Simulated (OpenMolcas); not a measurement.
Cr³⁺: multiconfigurational calculation

System: Cr³⁺, among 6 point charges of −2 e at 2.26 Å, octahedron (Oh), whose field is part of the energies.
Method: state-averaged CASSCF, active space 3 electrons in the shell 3d, basis ANO-RCC-VDZP, DKH2 scalar Hamiltonian, spin-orbit coupling by RASSI with atomic mean-field integrals (OpenMolcas).

### The program's output (extracts)
```
--- SEWARD ---
Basis set label: CR.ANO-RCC...5S4P2D1F.

      Electronic valence basis set:
      ------------------
      Associated Effective Charge  24.000000 au
      Associated Actual Charge     24.000000 au
      Nuclear Model: Point charge

      Shell  nPrim  nBasis  Cartesian Spherical Contaminant
         s      21       5        X
         p      15       4        X
         d      10       2                 X
         f       6       1                 X
                  Relativistic Douglas-Kroll-Hess integrals:
                    - DKH order of Hamiltonian: 2
                    - DKH order of Properties : 0
                  Atomic mean-field integrals
--- RASSCF ---
Wave function specifications:
      -----------------------------

      Number of closed shell electrons          18
      Number of electrons in active shells       3
      Max number of holes in RAS1 space          0
      Max nr of electrons in RAS3 space          0
      Number of inactive orbitals                9
      Number of active orbitals                  5
      Number of secondary orbitals              20
      Spin quantum number                      1.5
      State symmetry                             1
Orbital specifications:
      -----------------------

      Symmetry species                           1   2
                                                ag  au
      Frozen orbitals                            0   0
      Inactive orbitals                          3   6
      Active orbitals                            5   0
      RAS1 orbitals                              0   0
      RAS2 orbitals                              5   0
      RAS3 orbitals                              0   0
      Secondary orbitals                         7  13
      Deleted orbitals                           0   0
      Number of basis functions                 15  19
      Number of CSFs                            10
      Number of root(s) required                10
      Iter CI   SX   CI       RASSCF       Energy    max ROT     max BLB   max BLB  Level Ln srch  Step   QN
          iter iter root      energy       change     param      element    value   shift minimum  type update
 Nr of preliminary CI iterations:   1
      Total energies have been shifted. Add                -1000.00 au
        1   1    6    0   -55.91728785    0.00E+00  -2.30E-01*   4  10 2 -3.80E-01*  0.03   0.00    SX    NO
        2   1    5    0   -56.14185883   -2.25E-01* -5.36E-02    6  12 2  2.19E-01*  0.33   0.00    SX    NO
        3   1    5    0   -56.16379885   -2.19E-02* -2.53E-02    6  12 2 -4.78E-02*  0.22   0.00    SX    NO
        4   1    5    0   -56.16602580   -2.23E-03*  8.77E-03    6  12 2  2.45E-02*  0.26   0.00    SX    NO
        5   1    5    0   -56.16638454   -3.59E-04* -2.63E-03    6  12 2 -8.54E-03*  0.24   0.72    QN   YES
        6   1    3    0   -56.16644701   -6.25E-05* -6.49E-05    3  10 1  8.82E-05   0.25   1.01    QN   YES
        7   1    3    0   -56.16644703   -2.61E-08* -1.25E-05    3  10 1  3.12E-05   0.25   1.21    QN   YES
        8   1    2    0   -56.16644704   -1.06E-09  -2.31E-07    3  10 1  1.01E-06   0.25   1.01    QN   YES
      Convergence after  8 iterations
        9   1    2    0   -56.16644704   -9.09E-13  -2.31E-07    6  12 2 -1.06E-07   0.25   1.01    QN   YES
      Natural orbitals and occupation numbers for root  1
      sym 1:  -0.000000   1.000000  -0.000000   1.000000   1.000000
      Natural orbitals and occupation numbers for root  2
      sym 1:   0.255108   0.255108   0.744892   0.744892   1.000000
      Natural orbitals and occupation numbers for root  3
      sym 1:   1.000000   0.239822   0.760178   0.239822   0.760178
::    RASSCF root number  1 Total energy:  -1056.20564416
::    RASSCF root number  2 Total energy:  -1056.19291113
::    RASSCF root number  3 Total energy:  -1056.19291113
::    RASSCF root number  4 Total energy:  -1056.19291113
::    RASSCF root number  5 Total energy:  -1056.18286162
::    RASSCF root number  6 Total energy:  -1056.18286162
::    RASSCF root number  7 Total energy:  -1056.18286162
::    RASSCF root number  8 Total energy:  -1056.11050265
::    RASSCF root number  9 Total energy:  -1056.11050265
::    RASSCF root number 10 Total energy:  -1056.11050265
--- RASSCF ---
Wave function specifications:
      -----------------------------

      Number of closed shell electrons          18
      Number of electrons in active shells       3
      Max number of holes in RAS1 space          0
      Max nr of electrons in RAS3 space          0
      Number of inactive orbitals                9
      Number of active orbitals                  5
      Number of secondary orbitals              20
      Spin quantum number                      0.5
      State symmetry                             1
Orbital specifications:
      -----------------------

      Symmetry species                           1   2
                                                ag  au
      Frozen orbitals                            0   0
      Inactive orbitals                          3   6
      Active orbitals                            5   0
      RAS1 orbitals                              0   0
      RAS2 orbitals                              5   0
      RAS3 orbitals                              0   0
      Secondary orbitals                         7  13
      Deleted orbitals                           0   0
      Number of basis functions                 15  19
      Number of CSFs                            40
      Number of root(s) required                40
      Iter CI   SX   CI       RASSCF       Energy    max ROT     max BLB   max BLB  Level Ln srch  Step   QN
          iter iter root      energy       change     param      element    value   shift minimum  type update
 Nr of preliminary CI iterations:   1
      Total energies have been shifted. Add                -1000.00 au
        1   1    3    0   -56.05079936    0.00E+00  -1.56E-02    6  13 1 -1.36E-02*  0.24   0.00    SX    NO
        2   1    5    0   -56.05180055   -1.00E-03* -2.15E-03    6  12 2 -1.44E-02*  0.22   0.00    SX    NO
        3   1    5    0   -56.05188949   -8.89E-05* -1.68E-03    6  12 2  3.04E-03*  0.23   0.00    SX    NO
        4   1    4    0   -56.05190127   -1.18E-05*  5.24E-04    6  12 2 -1.80E-03*  0.23   0.00    SX    NO
        5   1    4    0   -56.05190308   -1.81E-06* -1.75E-04    6  12 2  6.22E-04*  0.23   0.71    QN   YES
        6   1    3    0   -56.05190343   -3.53E-07*  5.83E-06    3  10 1 -1.76E-05   0.23   1.01    QN   YES
        7   1    3    0   -56.05190343   -4.79E-10  -1.20E-06    3  10 1 -4.34E-06   0.23   1.25    QN   YES
      Convergence after  7 iterations
        8   1    3    0   -56.05190343   -2.14E-11  -1.20E-06    6   9 2  3.08E-08   0.23   1.25    QN   YES
      Natural orbitals and occupation numbers for root  1
      sym 1:   0.965436   0.154428   0.144425   0.856738   0.878973
      Natural orbitals and occupation numbers for root  2
      sym 1:   0.144425   0.835328   0.154428   0.944026   0.921792
      Natural orbitals and occupation numbers for root  3
      sym 1:   0.861697   0.227375   0.265903   0.851618   0.793407
::    RASSCF root number  1 Total energy:  -1056.11781002
::    RASSCF root number  2 Total energy:  -1056.11781002
::    RASSCF root number  3 Total energy:  -1056.11584434
::    RASSCF root number  4 Total energy:  -1056.11584434
::    RASSCF root number  5 Total energy:  -1056.11584434
::    RASSCF root number  6 Total energy:  -1056.11335308
::    RASSCF root number  7 Total energy:  -1056.10808857
::    RASSCF root number  8 Total energy:  -1056.10808857
::    RASSCF root number  9 Total energy:  -1056.10808857
::    RASSCF root number 10 Total energy:  -1056.09102546
::    RASSCF root number 11 Total energy:  -1056.09102546
::    RASSCF root number 12 Total energy:  -1056.09102546
::    RASSCF root number 13 Total energy:  -1056.08960343
::    RASSCF root number 14 Total energy:  -1056.08960343
::    RASSCF root number 15 Total energy:  -1056.08960343
::    RASSCF root number 16 Total energy:  -1056.08363370
::    RASSCF root number 17 Total energy:  -1056.08363370
::    RASSCF root number 18 Total energy:  -1056.07952703
::    RASSCF root number 19 Total energy:  -1056.07952703
::    RASSCF root number 20 Total energy:  -1056.07952703
::    RASSCF root number 21 Total energy:  -1056.07728983
::    RASSCF root number 22 Total energy:  -1056.07728983
::    RASSCF root number 23 Total energy:  -1056.07728983
::    RASSCF root number 24 Total energy:  -1056.07015568
::    RASSCF root number 25 Total energy:  -1056.07015568
::    RASSCF root number 26 Total energy:  -1056.07015568
::    RASSCF root number 27 Total energy:  -1056.06350780
::    RASSCF root number 28 Total energy:  -1056.06350780
::    RASSCF root number 29 Total energy:  -1056.00892222
::    RASSCF root number 30 Total energy:  -1056.00691724
--- RASSI ---
SPIN-FREE ENERGIES:
  (Shifted by EMIN (a.u.) =      -1056.2056441554)

 SF State       Relative EMIN(au)   Rel lowest level(eV)    D:o, cm**(-1)      L_eff

     1             0.0000000000        0.0000000000              0.0000         3.0
     2             0.0127330282        0.3464833475           2794.5767         3.0
     3             0.0127330282        0.3464833475           2794.5767         3.0
     4             0.0127330282        0.3464833475           2794.5767         3.0
     5             0.0227825359        0.6199443839           5000.1887         3.0
     6             0.0227825359        0.6199443839           5000.1887         3.0
     7             0.0227825359        0.6199443839           5000.1887         3.0
    11             0.0878341358        2.3900885944          19277.3646         4.0
    12             0.0878341358        2.3900885944          19277.3646         4.0
    13             0.0897998160        2.4435774786          19708.7815         4.1
    14             0.0897998160        2.4435774786          19708.7815         4.1
    15             0.0897998160        2.4435774786          19708.7815         4.1
    16             0.0922910774        2.5113681546          20255.5502         4.0
     8             0.0951415025        2.5889321728          20881.1462         1.0
     9             0.0951415025        2.5889321728          20881.1462         1.0
    10             0.0951415025        2.5889321728          20881.1462         1.0
    17             0.0975555852        2.6546227088          21410.9761         3.9
    18             0.0975555852        2.6546227088          21410.9761         3.9
    19             0.0975555852        2.6546227088          21410.9761         3.9
    20             0.1146186923        3.1189335074          25155.8952         3.8
    21             0.1146186923        3.1189335074          25155.8952         3.8
    22             0.1146186923        3.1189335074          25155.8952         3.8
    23             0.1160407281        3.1576290723          25467.9960         4.5
    24             0.1160407281        3.1576290723          25467.9960         4.5
    25             0.1160407281        3.1576290723          25467.9960         4.5
    26             0.1220104505        3.3200734935          26778.1986         4.2
    27             0.1220104505        3.3200734935          26778.1986         4.2
    28             0.1261171205        3.4318216784          27679.5085         4.1
    29             0.1261171205        3.4318216784          27679.5085         4.1
    30             0.1261171205        3.4318216784          27679.5085         4.1
    31             0.1283543242        3.4926990917          28170.5180         4.3
    32             0.1283543242        3.4926990917          28170.5180         4.3
    33             0.1283543242        3.4926990917          28170.5180         4.3
    34             0.1354884780        3.6868293076          29736.2838         2.9
    35             0.1354884780        3.6868293076          29736.2838         2.9
    36             0.1354884780        3.6868293076          29736.2838         2.9
    37             0.1421363586        3.8677273542          31195.3249         3.3
    38             0.1421363586        3.8677273542          31195.3249         3.3
    39             0.1967219333        5.3530765087          43175.4738         3.0
    40             0.1987269181        5.4076349251          43615.5171         3.0
Eigenvalues of complex Hamiltonian:
   -----------------------------------
  (Shifted by EMIN (a.u.) =      -1056.2056441554)

 SO State       Relative EMIN(au)   Rel lowest level(eV)    D:o, cm**(-1)     J-value

     1            -0.0002888285        0.0000000000              0.0000         2.6
     2            -0.0002888285        0.0000000000              0.0000         2.6
     3            -0.0002888285        0.0000000000              0.0000         2.6
     4            -0.0002888285        0.0000000000              0.0000         2.5
     5             0.0120883498        0.3368001803           2716.4767         2.5
     6             0.0120883498        0.3368001803           2716.4767         2.5
     7             0.0124450493        0.3465064683           2794.7631         2.7
     8             0.0124450493        0.3465064683           2794.7631         2.5
     9             0.0124450493        0.3465064683           2794.7631         2.7
    10             0.0124450493        0.3465064683           2794.7631         2.5
    11             0.0127393890        0.3545158595           2859.3632         2.6
    12             0.0127393890        0.3545158595           2859.3632         2.9
    13             0.0127393890        0.3545158595           2859.3632         2.9
    14             0.0127393890        0.3545158595           2859.3632         2.6
    15             0.0129954146        0.3614826706           2915.5544         2.9
    16             0.0129954146        0.3614826706           2915.5544         2.9
    17             0.0217953996        0.6009424604           4846.9278         2.3
    18             0.0217953996        0.6009424604           4846.9278         2.3
    19             0.0220805703        0.6087023513           4909.5156         2.7
    20             0.0220805703        0.6087023513           4909.5156         2.7
    21             0.0220805703        0.6087023513           4909.5156         2.5
    22             0.0220805703        0.6087023513           4909.5156         2.5
    23             0.0235916826        0.6498218113           5241.1664         2.7
    24             0.0235916826        0.6498218113           5241.1664         3.7
    25             0.0235916826        0.6498218113           5241.1664         2.7
    26             0.0235916826        0.6498218113           5241.1664         3.7
    27             0.0244647057        0.6735779806           5432.7728         3.5
    28             0.0244647057        0.6735779806           5432.7728         3.5
    29             0.0874232584        2.3867674759          19250.5779         2.7
    30             0.0874232584        2.3867674759          19250.5779         2.7
    31             0.0874232584        2.3867674759          19250.5779         3.3
    32             0.0874232584        2.3867674759          19250.5779         3.3
    33             0.0895756190        2.4453361916          19722.9665         2.9
    34             0.0895756190        2.4453361916          19722.9665         2.9
    35             0.0898456014        2.4526827856          19782.2208         3.1
    36             0.0898456014        2.4526827856          19782.2208         3.1
    37             0.0898456014        2.4526827856          19782.2208         3.9
    38             0.0898456014        2.4526827856          19782.2208         3.9
    39             0.0928636904        2.5348091706          20444.6147         3.5
    40             0.0928636904        2.5348091706          20444.6147         3.5
    41             0.0939203818        2.5635632108          20676.5317         0.4
Weights of the five most important spin-orbit-free states for each spin-orbit state.

 SO State  Total energy (au)           Spin-free states, spin, and weights
 -------------------------------------------------------------------------------------------------------
    1        -0.000289       1 1.5  0.9802    4 1.5  0.0071    3 1.5  0.0065    2 1.5  0.0058   18 0.5  0.0001
    2        -0.000289       1 1.5  0.9802    3 1.5  0.0082    4 1.5  0.0059    2 1.5  0.0053   18 0.5  0.0001
    3        -0.000289       1 1.5  0.9802    2 1.5  0.0082    3 1.5  0.0058    4 1.5  0.0054   19 0.5  0.0001
    4        -0.000289       1 1.5  0.9802    4 1.5  0.0075    2 1.5  0.0066    3 1.5  0.0053   19 0.5  0.0001
    5         0.012088       2 1.5  0.3311    4 1.5  0.3311    3 1.5  0.3311    6 1.5  0.0021    5 1.5  0.0021
    6         0.012088       4 1.5  0.3311    3 1.5  0.3311    2 1.5  0.3311    5 1.5  0.0021    7 1.5  0.0021
    7         0.012445       3 1.5  0.3776    4 1.5  0.3301    2 1.5  0.2434    6 1.5  0.0159    1 1.5  0.0151
    8         0.012445       2 1.5  0.5122    4 1.5  0.3069    3 1.5  0.1320    5 1.5  0.0172    1 1.5  0.0151
    9         0.012445       3 1.5  0.4983    4 1.5  0.3356    2 1.5  0.1171    1 1.5  0.0151    6 1.5  0.0147
   10         0.012445       2 1.5  0.3954    4 1.5  0.2955    3 1.5  0.2602    5 1.5  0.0198    1 1.5  0.0151
   11         0.012739       4 1.5  0.3414    2 1.5  0.3175    3 1.5  0.3159    6 1.5  0.0078    5 1.5  0.0073
   12         0.012739       2 1.5  0.3333    3 1.5  0.3330    4 1.5  0.3086    6 1.5  0.0083    5 1.5  0.0063
```

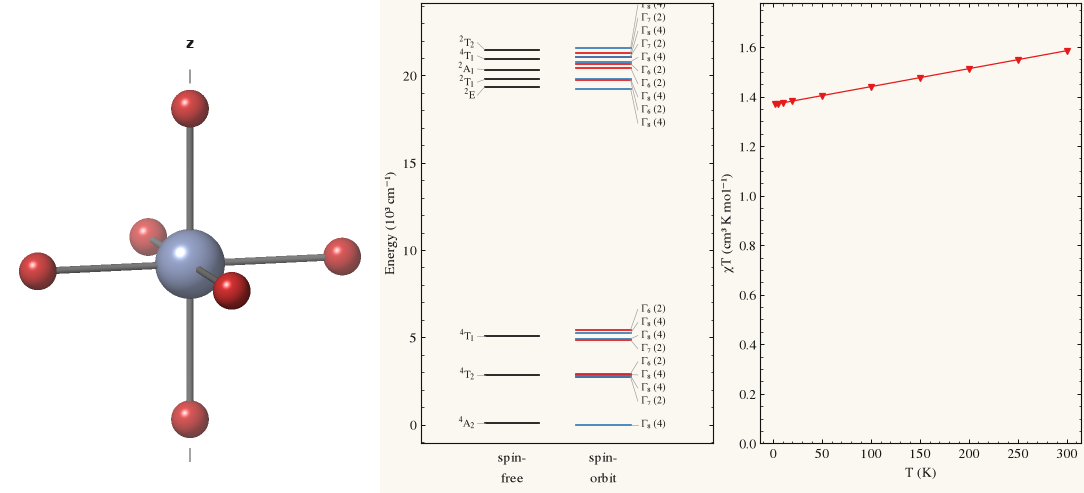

Figure 1. Cr³⁺ (3d³) among 6 point charges of −2 e at 2.26 Å, arranged as: octahedron (Oh), with its levels and susceptibility. Labels give the representation in O, Td, D4 or D3 as the site allows (double group for half-integer spin) where it could be assigned and, in brackets, the degeneracy; spin-free states, where drawn, share the zero of the spin-orbit levels. Powder susceptibility by Van Vleck's formula. The ground level is Γ₈, 4-fold degenerate, 100 % from states of spin multiplicity 4. The next level lies at 2,720 cm⁻¹ (Γ₇). The lowest spin-free state is ⁴A₂, from the free-ion F term; of the same spin there follow at 2,790 cm⁻¹ (⁴T₂), 5,000 cm⁻¹ (⁴T₁) and 20,900 cm⁻¹ (⁴T₁) above it. χT is 1.37 cm³ K mol⁻¹ at 2 K and 1.58 at 300 K, an effective moment of 3.56 μB.

### Input
```
&GATEWAY
Coord
1

Cr 0.0 0.0 0.0
Basis=ANO-RCC-VDZP
Group=XYZ
NoMove
AngMom=0.0 0.0 0.0
AMFI
XField
3 Angstrom 0
2.260000 0.000000 0.000000 -2.000000
0.000000 2.260000 0.000000 -2.000000
0.000000 0.000000 2.260000 -2.000000
&SEWARD
&RASSCF
FileOrb=start.orb
Symmetry=1
Spin=4
nActEl=3 0 0
Inactive=3 6
Ras2=5 0
CIRoot=10 10 1
SDav=10
CIMx=300
Iter=120 100
PrWF=0.3
OrbListing=Nothing
MaxOrb=0
>>> COPY $Project.JobIph JOB001
&RASSCF
FileOrb=start.orb
Symmetry=1
Spin=2
nActEl=3 0 0
Inactive=3 6
Ras2=5 0
CIRoot=40 40 1
SDav=40
CIMx=300
Iter=120 100
PrWF=0.3
OrbListing=Nothing
MaxOrb=0
>>> COPY $Project.JobIph JOB002
&RASSI
NrOfJobIphs=2 10 40
1 2 3 4 5 6 7 8 9 10
1 2 3 4 5 6 7 8 9 10 11 12 13 14 15 16 17 18 19 20 21 22 23 24 25 26 27
28 29 30 31 32 33 34 35 36 37 38 39 40
IphNames
JOB001
JOB002
EJob
SpinOrbit
DIPRint=1.0
SOCoupling=1000.0
Subsets=2
Property=9
'ANGMOM' 1 'ANGMOM' 2 'ANGMOM' 3 'MLTPL  1' 1 'MLTPL  1' 2 'MLTPL  1' 3
'AMFI' 1 'AMFI' 2 'AMFI' 3
SOProperty=3
'ANGMOM' 1 'ANGMOM' 2 'ANGMOM' 3
```

The file start.orb holds starting orbitals from an earlier step. A driver script formed the levels outside the program, from RASSI's spin-orbit matrix and the active-space energies, averaged over the components of each term or state.

Run as:
```bash
OMP_NUM_THREADS=1 MOLCAS_MEM=1689 MOLCAS_PROJECT=a pymolcas a.inp > a.log  # once for each step of the input, in one work folder
```

### Key numbers

```
                                 quantity                                                                 value
                                  outcome                                                             converged
      energy of the lowest spin-free term                                                   −1056.20564 hartree
    energy of the lowest spin-orbit level                                                   −1056.20593 hartree
largest spread among components of a term                                                              0.0 cm⁻¹
                                 hardware  1 thread of Arm Neoverse V1, 24 GiB of memory available, shared host
                                wall time                                                                 9.6 s
                              peak memory                                                              0.35 GiB
```

### Notes

Without dynamic correlation the splittings between terms come out too large, often by 20 to 50 %. Limits: point charges lack covalency, field too small at true ligand charges.
